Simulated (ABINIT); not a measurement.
# Structure of Re

Rhenium (Re) (space group P6₃/mmc, No. 194), a = 2.754 Å and c = 4.456 Å. Cell and atoms were relaxed with PBEsol in ABINIT.

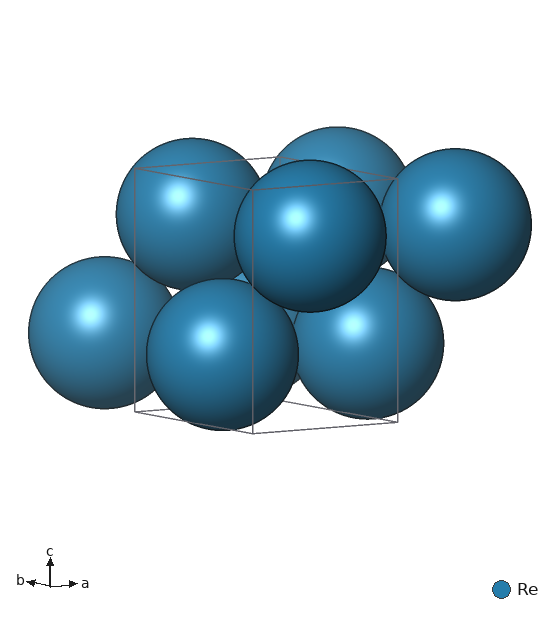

Balls are drawn so that nearest neighbours touch.

Around each Re lie twelve Re, at the corners of an anticuboctahedron, 2.74–2.75 Å away.

The conventional cell holds 2 formula units in 29.3 Å³, which makes a density of 21.13 g/cm³.

Cost of the run (ABINIT, relax cell and atoms, PBEsol, Re, 2 atoms, k-mesh 12×12×6, cutoff 544.2 eV): 3.1 min of wall time on 4 MPI ranks of AMD EPYC 9R45 (Zen 5), shared host.
